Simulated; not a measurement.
**AlFH₄NP: a spread of methods and bases**

How do the results and run time of AlFH₄NP respond when the settings are drawn wide?

The runs use an electronic-structure code, Gaussian basis; the settings change from run to run.

## Step 1: The molecule

An earlier PBE0-D4 in a triple-zeta def2 set relaxation fixed the geometry.

8 atoms, charge 0, spin multiplicity 1.

Atoms are counted from 1 here; the program's logs count them from 0.

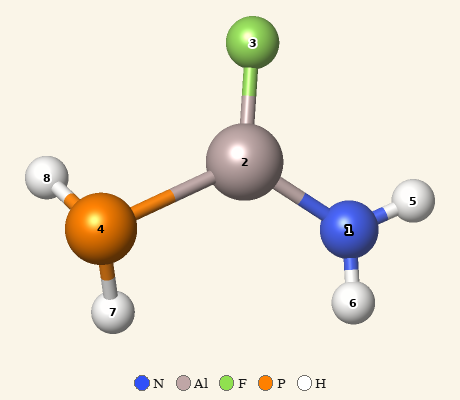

The structure; nitrogen blue, aluminium light grey, fluorine green, phosphorus orange, hydrogen white; atoms are numbered from 1 in the order of the file.

Coordinates:

```mol
AlFH4NP
  3D, bonds by distance, orders not assigned

  8  7  0  0  0  0  0  0  0  0999 V2000
    0.0561    1.6205   -0.1391 N   0  0
    0.4883    0.0167    0.4350 Al  0  0
    1.3102   -0.0788    1.8650 F   0  0
    0.0824   -1.9315   -0.7441 P   0  0
    0.2820    2.4776    0.3396 H   0  0
   -0.4616    1.8121   -0.9806 H   0  0
   -1.1585   -1.4331   -1.2297 H   0  0
   -0.5067   -2.5403    0.3982 H   0  0
  1  2  8  0
  2  3  8  0
  2  4  8  0
  1  5  8  0
  1  6  8  0
  4  7  8  0
  4  8  8  0
M  END
```

## Step 2: B2GP-PLYP/def2-SVP

Options: atoms shaken by 0.15 Å, high accuracy.

File in.yaml:

```yaml
crystal:
  periodic: [false, false, false]
  atoms:
    - {symbol: N, position_ang: [-0.097537, 1.644274, -0.111627]}
    - {symbol: Al, position_ang: [0.567596, 0.018935, 0.303154]}
    - {symbol: F, position_ang: [1.507061, -0.122154, 1.713300]}
    - {symbol: P, position_ang: [0.142286, -2.055875, -0.648846]}
    - {symbol: H, position_ang: [0.319610, 2.678773, 0.253845]}
    - {symbol: H, position_ang: [-0.149488, 2.121185, -1.236859]}
    - {symbol: H, position_ang: [-1.153780, -1.436731, -1.052521]}
    - {symbol: H, position_ang: [-0.132752, -2.606133, 0.532456]}
basis:
  gaussian: {orbitals: def2-SVP}
hamiltonian: {xc: {name: B2GP-PLYP}}
accuracy: high
output: {forces: true}
```

Started as:

```console
dft run in.yaml --threads 2 --pin off --events-out ev --progress --plain --max-ram 4352MiB
```

Output:

```text
Functional definition: B2GP-PLYP
  name "B2GP-PLYP"
  cite "Karton, Tarnopolsky, Lamère, Schatz & Martin, J. Phys. Chem. A 112, 12868 (2008) doi:10.1021/jp801805p"
  cite "Becke, Phys. Rev. A 38, 3098 (1988) doi:10.1103/PhysRevA.38.3098"
  cite "Lee, Yang & Parr, Phys. Rev. B 37, 785 (1988) doi:10.1103/PhysRevB.37.785"
  parameter a = 0.65
  parameter c = 0.36
  exchange = (1 - a)*b88_x + a*exact_x
  correlation = (1 - c)*lyp_c + c*(mp2_os + mp2_ss)
1814 factors; integrals over basis functions are off by at most 9.8e-9 eV
mean field evaluation 1: about -20126.2643 eV, gradient 4.8e1 eV
mean field evaluation 2: about -20126.3073 eV, gradient 4.8e1 eV
mean field evaluation 4: about -20131.0228 eV, gradient 2.4e0 eV
mean field evaluation 8: about -20131.0532 eV, gradient 3.1e-1 eV
mean field evaluation 16: about -20131.0536 eV, gradient 9.4e-5 eV
mean field -20131.05355873 eV, -739.8025729650 hartree, gradient 4.2e-8 eV, S^2 0.000000; 0 other end points of the search recorded, 0 dependent functions left out
12 core orbitals not correlated: weight in the atoms' cores, before any rotation towards them, 1.000 or more for the frozen orbitals, at most 0.000 for the correlated occupied ones
reference -20131.05357875 eV, -739.8025737008 hartree; 12, 12 occupied and 60, 60 virtual orbitals, 1814 factors
second order -17.42272638 eV of doubles, -0.00000000 eV of singles
the calculation of the forces begins
Total energy: -20137.32576025 eV, -740.0330721194 hartree
Atom 0 at    -0.097537     1.644274    -0.111627 Å, force     1.653636     6.128412    -3.642764 eV/Å
Atom 1 at     0.567596     0.018935     0.303154 Å, force     0.578395     0.236299     0.818179 eV/Å
Atom 2 at     1.507061    -0.122154     1.713300 Å, force    -0.466299     0.262738    -0.627071 eV/Å
Atom 3 at     0.142286    -2.055875    -0.648846 Å, force    -0.064273     2.012532    -2.912155 eV/Å
Atom 4 at     0.319610     2.678773     0.253845 Å, force    -1.316290    -4.136034    -0.361747 eV/Å
Atom 5 at    -0.149488     2.121185    -1.236859 Å, force    -0.160337    -2.750474     4.059465 eV/Å
Atom 6 at    -1.153780    -1.436731    -1.052521 Å, force     0.769706    -0.977697     0.612983 eV/Å
Atom 7 at    -0.132752    -2.606133     0.532456 Å, force    -0.994538    -0.775777     2.053111 eV/Å
Dipole moment:    -0.150410     0.364911    -0.342394 e Å
```

Wall time 9.5 s (2 threads of Intel Xeon Platinum 8488C, shared host); peak memory 0.32 GiB.

Largest force 7.319 eV/Å, dipole 2.51 D.

## Step 3: wPBEh/ANO-RCC-VTZP

Options: charge +1, multiplicity 2.

File in.yaml:

```yaml
crystal:
  periodic: [false, false, false]
  atoms:
    - {symbol: N, position_ang: [0.056101, 1.620539, -0.139076]}
    - {symbol: Al, position_ang: [0.488278, 0.016678, 0.435003]}
    - {symbol: F, position_ang: [1.310247, -0.078844, 1.864983]}
    - {symbol: P, position_ang: [0.082399, -1.931534, -0.744142]}
    - {symbol: H, position_ang: [0.281957, 2.477562, 0.339589]}
    - {symbol: H, position_ang: [-0.461609, 1.812082, -0.980591]}
    - {symbol: H, position_ang: [-1.158487, -1.433110, -1.229750]}
    - {symbol: H, position_ang: [-0.506685, -2.540272, 0.398184]}
basis:
  gaussian: {orbitals: ANO-RCC-VTZP}
total_charge: 1
magnetization: {spin_polarized: true, initial_magnetization: 1}
hamiltonian: {xc: {name: wPBEh}}
output: {forces: true}
```

Same command.

Output:

```text
Functional definition: wPBEh
  name "wPBEh"
  cite "Heyd, Scuseria & Ernzerhof, J. Chem. Phys. 118, 8207 (2003) doi:10.1063/1.1564060"
  cite "Krukau, Vydrov, Izmaylov & Scuseria, J. Chem. Phys. 125, 224106 (2006) doi:10.1063/1.2404663"
  cite "Heyd & Scuseria, J. Chem. Phys. 120, 7274 (2004) doi:10.1063/1.1668634"
  cite "Ernzerhof & Perdew, J. Chem. Phys. 109, 3313 (1998) doi:10.1063/1.476928"
  cite "Perdew, Burke & Ernzerhof, Phys. Rev. Lett. 77, 3865 (1996) doi:10.1103/PhysRevLett.77.3865"
  parent pbe
  parameter a = 0.25
  parameter omega = 0.11/bohr
  exchange = wpbe_x - a*pbe_x_sr(omega) + a*exact_x_sr(omega)
  correlation = pbe_c
1429 factors; their error is unknown
102 factors; integrals over basis functions are off by at most 2.5e-6 eV
mean field evaluation 1: about -20162.3453 eV, gradient 7.6e1 eV
mean field evaluation 2: about -19984.9617 eV, gradient 1.9e2 eV
mean field evaluation 4: about -20180.8888 eV, gradient 1.7e1 eV
mean field evaluation 8: about -20182.3530 eV, gradient 8.5e-1 eV
mean field evaluation 16: about -20182.4374 eV, gradient 1.3e-3 eV
mean field evaluation 32: about -20182.2039 eV, gradient 1.2e-1 eV
mean field -20182.43736975 eV, -741.6908931908 hartree, gradient 1.4e-5 eV, S^2 0.769349; 3 other end points of the search recorded, 0 dependent functions left out
the calculation of the forces begins
reference -20182.43742792 eV, -741.6908953285 hartree; 24, 23 occupied and 160, 161 virtual orbitals, 1429 factors
Total energy: -20182.43742792 eV, -741.6908953285 hartree
Relativity: scalar
Atom 0 at     0.056101     1.620539    -0.139076 Å, force     0.108214     0.420674    -0.821232 eV/Å
Atom 1 at     0.488278     0.016678     0.435003 Å, force     1.298090    -0.499508     1.271247 eV/Å
Atom 2 at     1.310247    -0.078844     1.864983 Å, force    -0.356302    -0.058819    -0.614462 eV/Å
Atom 3 at     0.082399    -1.931534    -0.744142 Å, force    -0.848286     0.576650     0.587524 eV/Å
Atom 4 at     0.281957     2.477562     0.339589 Å, force    -0.245177     0.224987     0.408241 eV/Å
Atom 5 at    -0.461609     1.812082    -0.980591 Å, force    -0.187776     0.150073    -0.204291 eV/Å
Atom 6 at    -1.158487    -1.433110    -1.229750 Å, force     0.056689    -0.359725    -0.417234 eV/Å
Atom 7 at    -0.506685    -2.540272     0.398184 Å, force     0.174548    -0.454332    -0.209793 eV/Å
Dipole moment:    -0.547753     0.173614    -0.787696 e Å
```

Wall time 20 s (2 threads of Intel Xeon Platinum 8488C, shared host); peak memory 0.77 GiB.

Largest force 1.884 eV/Å, ⟨S²⟩ 0.769.

## Step 4: HSE06/aug-pcseg-2

This run has D3(BJ) with three-body dispersion, high accuracy.

Edit in.yaml of step 3 so:

```diff
@@ -12,6 +12,4 @@
 basis:
-  gaussian: {orbitals: ANO-RCC-VTZP}
-total_charge: 1
-magnetization: {spin_polarized: true, initial_magnetization: 1}
-hamiltonian: {xc: {name: wPBEh}}
-output: {forces: true}
+  gaussian: {orbitals: aug-pcseg-2}
+hamiltonian: {xc: {name: HSE06}, dispersion: d3bjatm}
+accuracy: high
```

Launched as before.

Output:

```text
Functional definition: HSE06
  name "HSE06"
  cite "Heyd, Scuseria & Ernzerhof, J. Chem. Phys. 118, 8207 (2003) doi:10.1063/1.1564060"
  cite "Krukau, Vydrov, Izmaylov & Scuseria, J. Chem. Phys. 125, 224106 (2006) doi:10.1063/1.2404663"
  cite "Heyd & Scuseria, J. Chem. Phys. 120, 7274 (2004) doi:10.1063/1.1668634"
  cite "Ernzerhof & Perdew, J. Chem. Phys. 109, 3313 (1998) doi:10.1063/1.476928"
  cite "Perdew, Burke & Ernzerhof, Phys. Rev. Lett. 77, 3865 (1996) doi:10.1103/PhysRevLett.77.3865"
  parent pbe
  parameter a = 0.25
  parameter omega = 0.11/bohr
  # The whole range is PBE's own exchange, as in plane waves. The composition of these papers is wPBEh.
  exchange = pbe_x - a*pbe_x_sr(omega) + a*exact_x_sr(omega)
  correlation = pbe_c
4476 factors; integrals over basis functions are off by at most 3.7e-9 eV
211 factors; integrals over basis functions are off by at most 2.1e-9 eV
mean field evaluation 1: about -20141.7297 eV, gradient 7.7e1 eV
mean field evaluation 2: about -20116.8444 eV, gradient 1.2e2 eV
mean field evaluation 4: about -20152.2183 eV, gradient 8.4e0 eV
mean field evaluation 8: about -20152.4832 eV, gradient 1.1e0 eV
mean field evaluation 16: about -20152.4854 eV, gradient 1.9e-4 eV
mean field -20152.48536140 eV, -740.5901771864 hartree, gradient 9.1e-9 eV, S^2 0.000000; 0 other end points of the search recorded, 0 dependent functions left out
reference -20152.48536969 eV, -740.5901774908 hartree; 24, 24 occupied and 260, 260 virtual orbitals, 4476 factors
Total energy: -20152.59495917 eV, -740.5942048301 hartree
```

Wall time 27 s (2 threads of Intel Xeon Platinum 8488C, shared host); peak memory 2.5 GiB.

## Step 5: SPW92/def2-mTZVPP

This run has charge -1, multiplicity 2, density fitting with cc-pVTZ-jkfit, high accuracy.

Edit in.yaml of step 4 so:

```diff
@@ -12,4 +12,7 @@
 basis:
-  gaussian: {orbitals: aug-pcseg-2}
-hamiltonian: {xc: {name: HSE06}, dispersion: d3bjatm}
+  gaussian: {orbitals: def2-mTZVPP, fitting: {mean_field: cc-pVTZ-jkfit}}
+total_charge: -1
+magnetization: {spin_polarized: true, initial_magnetization: 1}
+hamiltonian: {xc: {name: SPW92}}
 accuracy: high
+output: {forces: true}
```

Same command.

Output:

```text
Functional definition: SPW92
  name "SPW92"
  cite "Dirac, Proc. Camb. Phil. Soc. 26, 376 (1930) doi:10.1017/S0305004100016108"
  cite "Slater, Phys. Rev. 81, 385 (1951) doi:10.1103/PhysRev.81.385"
  cite "Perdew & Wang, Phys. Rev. B 45, 13244 (1992) doi:10.1103/PhysRevB.45.13244"
  exchange = slater_x
  correlation = pw_c
520 factors; integrals over basis functions are off by at most 2.4e-1 eV
mean field evaluation 1: about -20063.1229 eV, gradient 3.9e1 eV
mean field evaluation 2: about -20026.5379 eV, gradient 8.5e1 eV
mean field evaluation 4: about -20068.7803 eV, gradient 8.5e0 eV
mean field evaluation 8: about -20069.2007 eV, gradient 3.1e-1 eV
mean field evaluation 16: about -20069.2065 eV, gradient 3.6e-4 eV
mean field evaluation 32: about -20069.0354 eV, gradient 1.0e0 eV
mean field -20069.20654630 eV, -737.5297371799 hartree, gradient 7.1e-8 eV, S^2 0.751279; 4 other end points of the search recorded, 0 dependent functions left out
the calculation of the forces begins
reference -20069.20654988 eV, -737.5297373111 hartree; 25, 24 occupied and 92, 93 virtual orbitals, 520 factors
Total energy: -20069.20654988 eV, -737.5297373111 hartree
Atom 0 at     0.056101     1.620539    -0.139076 Å, force     0.091492     0.143407    -0.166495 eV/Å
Atom 1 at     0.488278     0.016678     0.435003 Å, force    -0.608605     0.098449     0.145555 eV/Å
Atom 2 at     1.310247    -0.078844     1.864983 Å, force     0.791723    -0.115404     1.012525 eV/Å
Atom 3 at     0.082399    -1.931534    -0.744142 Å, force     0.439890    -0.951838    -0.933276 eV/Å
Atom 4 at     0.281957     2.477562     0.339589 Å, force     0.215500     0.637555     0.417592 eV/Å
Atom 5 at    -0.461609     1.812082    -0.980591 Å, force    -0.459144     0.112400    -0.748124 eV/Å
Atom 6 at    -1.158487    -1.433110    -1.229750 Å, force    -0.269971     0.139614    -0.016142 eV/Å
Atom 7 at    -0.506685    -2.540272     0.398184 Å, force    -0.200884    -0.064184     0.288364 eV/Å
Dipole moment:    -0.116866     0.200998    -0.139234 e Å
```

Run time: 2.6 s. Hardware: 2 threads of Intel Xeon Platinum 8488C, shared host.

Largest force 1.404 eV/Å, ⟨S²⟩ 0.751.

## Step 6: B3LYP5/ANO-RCC-VTZP

Options: unrestricted orbitals, atoms shaken by 0.03 Å, high accuracy.

File in.yaml:

```yaml
crystal:
  periodic: [false, false, false]
  atoms:
    - {symbol: N, position_ang: [0.021258, 1.556375, -0.097856]}
    - {symbol: Al, position_ang: [0.473666, 0.010939, 0.482311]}
    - {symbol: F, position_ang: [1.344697, -0.095330, 1.933778]}
    - {symbol: P, position_ang: [0.102495, -2.003880, -0.722307]}
    - {symbol: H, position_ang: [0.299615, 2.467109, 0.355588]}
    - {symbol: H, position_ang: [-0.465449, 1.786218, -0.980691]}
    - {symbol: H, position_ang: [-1.165693, -1.385351, -1.267761]}
    - {symbol: H, position_ang: [-0.501800, -2.581327, 0.401005]}
basis:
  gaussian: {orbitals: ANO-RCC-VTZP}
magnetization: {spin_polarized: true, initial_magnetization: 0}
hamiltonian: {xc: {name: B3LYP5}}
accuracy: high
output: {forces: true}
```

Same command.

Output:

```text
Functional definition: B3LYP5
  name "B3LYP5"
  cite "Stephens, Devlin, Chabalowski & Frisch, J. Phys. Chem. 98, 11623 (1994) doi:10.1021/j100096a001"
  cite "Becke, Phys. Rev. A 38, 3098 (1988) doi:10.1103/PhysRevA.38.3098"
  cite "Lee, Yang & Parr, Phys. Rev. B 37, 785 (1988) doi:10.1103/PhysRevB.37.785"
  cite "Vosko, Wilk & Nusair, Can. J. Phys. 58, 1200 (1980) doi:10.1139/p80-159"
  parameter a0 = 0.2
  parameter ax = 0.72
  parameter ac = 0.81
  exchange = (1 - a0 - ax)*slater_x + ax*b88_x + a0*exact_x
  correlation = (1 - ac)*vwn5_c + ac*lyp_c
3476 factors; integrals over basis functions are off by at most 3.4e-9 eV
mean field evaluation 1: about -20187.1534 eV, gradient 5.5e1 eV
mean field evaluation 2: about -20162.7217 eV, gradient 8.9e1 eV
mean field evaluation 4: about -20197.6938 eV, gradient 4.1e0 eV
mean field evaluation 8: about -20197.8877 eV, gradient 2.3e-1 eV
mean field evaluation 16: about -20197.8879 eV, gradient 4.6e-5 eV
mean field -20197.88786211 eV, -742.2586883126 hartree, gradient 4.6e-8 eV, S^2 0.000000; 0 other end points of the search recorded, 0 dependent functions left out
the calculation of the forces begins
reference -20197.88790922 eV, -742.2586900437 hartree; 24, 24 occupied and 160, 160 virtual orbitals, 3476 factors
Total energy: -20197.88790922 eV, -742.2586900437 hartree
Relativity: scalar
Atom 0 at     0.021258     1.556375    -0.097856 Å, force    -0.351335     3.264896    -0.644148 eV/Å
Atom 1 at     0.473666     0.010939     0.482311 Å, force     0.771332    -1.850805     0.734482 eV/Å
Atom 2 at     1.344697    -0.095330     1.933778 Å, force    -0.409391     0.114703    -0.595223 eV/Å
Atom 3 at     0.102495    -2.003880    -0.722307 Å, force    -0.797678     1.309046    -0.626955 eV/Å
Atom 4 at     0.299615     2.467109     0.355588 Å, force    -0.456982    -1.533274    -0.669214 eV/Å
Atom 5 at    -0.465449     1.786218    -0.980691 Å, force     0.470870    -0.379875     0.924710 eV/Å
Atom 6 at    -1.165693    -1.385351    -1.267761 Å, force     1.113158    -0.731513     0.572100 eV/Å
Atom 7 at    -0.501800    -2.581327     0.401005 Å, force    -0.339974    -0.193178     0.304248 eV/Å
Dipole moment:    -0.286118     0.329535    -0.294773 e Å
```

Wall time 2.8 min (2 threads of Intel Xeon Platinum 8488C, shared host); peak memory 1.4 GiB.

Largest force 3.346 eV/Å, dipole 2.53 D, ⟨S²⟩ 0.000.

## Step 7: PBE0/STO-3G

This run has charge -1, multiplicity 2, a point charge of 1.00 e beside it.

File in.yaml:

```yaml
crystal:
  periodic: [false, false, false]
  atoms:
    - {symbol: N, position_ang: [0.056101, 1.620539, -0.139076]}
    - {symbol: Al, position_ang: [0.488278, 0.016678, 0.435003]}
    - {symbol: F, position_ang: [1.310247, -0.078844, 1.864983]}
    - {symbol: P, position_ang: [0.082399, -1.931534, -0.744142]}
    - {symbol: H, position_ang: [0.281957, 2.477562, 0.339589]}
    - {symbol: H, position_ang: [-0.461609, 1.812082, -0.980591]}
    - {symbol: H, position_ang: [-1.158487, -1.433110, -1.229750]}
    - {symbol: H, position_ang: [-0.506685, -2.540272, 0.398184]}
basis:
  gaussian: {orbitals: STO-3G, point_charges: [{charge: 1.00, position_ang: [3.823, -0.851, 0.893]}]}
total_charge: -1
magnetization: {spin_polarized: true, initial_magnetization: 1}
hamiltonian: {xc: {name: PBE0}}
output: {forces: true}
```

Same command.

Output:

```text
Functional definition: PBE0
  name "PBE0"
  cite "Adamo & Barone, J. Chem. Phys. 110, 6158 (1999) doi:10.1063/1.478522"
  cite "Perdew, Burke & Ernzerhof, Phys. Rev. Lett. 77, 3865 (1996) doi:10.1103/PhysRevLett.77.3865"
  parent pbe
  parameter a = 0.25
  parameter kappa = 0.804
  parameter beta = 0.06672455060314922
  exchange = (1 - a)*pbe_x(kappa = kappa, mu = beta*pi^2/3) + a*exact_x
  correlation = pbe_c(beta = beta)
385 factors; integrals over basis functions are off by at most 5.3e-5 eV
mean field evaluation 1: about -19899.6847 eV, gradient 1.2e1 eV
mean field evaluation 2: about -19899.7799 eV, gradient 1.2e1 eV
mean field evaluation 4: about -19900.6690 eV, gradient 4.3e-1 eV
mean field evaluation 8: about -19900.6822 eV, gradient 6.8e-2 eV
mean field evaluation 16: about -19900.6861 eV, gradient 4.1e-3 eV
mean field evaluation 32: about -19900.9133 eV, gradient 1.3e0 eV
mean field -19900.93702742 eV, -731.3459464179 hartree, gradient 4.2e-6 eV, S^2 0.755041; 5 other end points of the search recorded, 0 dependent functions left out
the calculation of the forces begins
reference -19900.93704312 eV, -731.3459469950 hartree; 25, 24 occupied and 7, 8 virtual orbitals, 385 factors
Total energy: -19900.93704312 eV, -731.3459469950 hartree
Atom 0 at     0.056101     1.620539    -0.139076 Å, force     0.342168     0.161180    -0.268236 eV/Å
Atom 1 at     0.488278     0.016678     0.435003 Å, force    -0.761747    -2.610785    -1.652614 eV/Å
Atom 2 at     1.310247    -0.078844     1.864983 Å, force     1.797384    -0.316556     1.724389 eV/Å
Atom 3 at     0.082399    -1.931534    -0.744142 Å, force     0.140586     1.488869     0.890752 eV/Å
Atom 4 at     0.281957     2.477562     0.339589 Å, force     0.144741     1.230821     0.432272 eV/Å
Atom 5 at    -0.461609     1.812082    -0.980591 Å, force    -0.753734     0.482182    -0.956199 eV/Å
Atom 6 at    -1.158487    -1.433110    -1.229750 Å, force     0.262301    -0.362258     0.062492 eV/Å
Atom 7 at    -0.506685    -2.540272     0.398184 Å, force    -0.171827    -0.306556    -0.291350 eV/Å
Dipole moment:    -0.224548     0.034802    -0.177182 e Å
```

Run time: 2.2 s. Hardware: 2 threads of Intel Xeon Platinum 8488C, shared host.

Largest force 3.182 eV/Å, ⟨S²⟩ 0.755.

## Step 8: PBE0-DH/6-31G*

This run has unrestricted orbitals, coordinates scaled by 1.25, the search for lower states set to full.

File in.yaml:

```yaml
crystal:
  periodic: [false, false, false]
  atoms:
    - {symbol: N, position_ang: [0.070126, 2.025673, -0.173845]}
    - {symbol: Al, position_ang: [0.610348, 0.020847, 0.543754]}
    - {symbol: F, position_ang: [1.637809, -0.098555, 2.331228]}
    - {symbol: P, position_ang: [0.102998, -2.414418, -0.930178]}
    - {symbol: H, position_ang: [0.352446, 3.096952, 0.424486]}
    - {symbol: H, position_ang: [-0.577011, 2.265103, -1.225738]}
    - {symbol: H, position_ang: [-1.448109, -1.791387, -1.537187]}
    - {symbol: H, position_ang: [-0.633356, -3.175341, 0.497730]}
basis:
  gaussian: {orbitals: "6-31G*"}
magnetization: {spin_polarized: true, initial_magnetization: 0}
hamiltonian: {xc: {name: PBE0-DH}}
scf: {lower_state_search: full}
output: {forces: true}
```

Launched as before.

Output:

```text
Functional definition: PBE0-DH
  name "PBE0-DH"
  cite "Brémond & Adamo, J. Chem. Phys. 135, 024106 (2011) doi:10.1063/1.3604569"
  cite "Perdew, Burke & Ernzerhof, Phys. Rev. Lett. 77, 3865 (1996) doi:10.1103/PhysRevLett.77.3865"
  parameter a = 1/2
  parameter c = 1/8
  exchange = (1 - a)*pbe_x + a*exact_x
  correlation = (1 - c)*pbe_c + c*(mp2_os + mp2_ss)
718 factors; integrals over basis functions are off by at most 8.7e-4 eV
mean field evaluation 1: about -20130.6178 eV, gradient 3.9e1 eV
mean field evaluation 2: about -20130.6267 eV, gradient 3.9e1 eV
mean field evaluation 4: about -20137.0558 eV, gradient 6.0e0 eV
mean field evaluation 8: about -20137.2808 eV, gradient 6.5e-1 eV
mean field evaluation 16: about -20137.2844 eV, gradient 4.8e-4 eV
mean field evaluation 32: about -20137.2519 eV, gradient 5.0e-1 eV
mean field -20137.28442610 eV, -740.0315531177 hartree, gradient 3.5e-6 eV, S^2 0.000000; 3 other end points of the search recorded, 0 dependent functions left out
12 core orbitals not correlated: weight in the atoms' cores, before any rotation towards them, 1.000 or more for the frozen orbitals, at most 0.000 for the correlated occupied ones
reference -20137.28444786 eV, -740.0315539173 hartree; 12, 12 occupied and 52, 52 virtual orbitals, 718 factors
second order -18.79086359 eV of doubles, -0.00000000 eV of singles
the calculation of the forces begins
Total energy: -20139.63330581 eV, -740.1178728547 hartree
Atom 0 at     0.070126     2.025673    -0.173845 Å, force    -0.399390     1.539180    -0.463399 eV/Å
Atom 1 at     0.610348     0.020847     0.543754 Å, force     0.781091     1.929909     1.489764 eV/Å
Atom 2 at     1.637809    -0.098555     2.331228 Å, force    -2.474793     0.336434    -4.301666 eV/Å
Atom 3 at     0.102998    -2.414418    -0.930178 Å, force    -3.824090     1.664151     2.687962 eV/Å
Atom 4 at     0.352446     3.096952     0.424486 Å, force    -1.292281    -4.798540    -2.685783 eV/Å
Atom 5 at    -0.577011     2.265103    -1.225738 Å, force     2.895086    -1.068546     4.738474 eV/Å
Atom 6 at    -1.448109    -1.791387    -1.537187 Å, force     2.973239    -1.194160     1.317961 eV/Å
Atom 7 at    -0.633356    -3.175341     0.497730 Å, force     1.341137     1.591572    -2.783312 eV/Å
Dipole moment:    -0.363779     0.114267    -0.486672 e Å
```

Run time: 6 s. Hardware: 2 threads of Intel Xeon Platinum 8488C, shared host.

Largest force 5.655 eV/Å, dipole 2.97 D, ⟨S²⟩ 0.000.

(Part 1 of 2 ends here.)
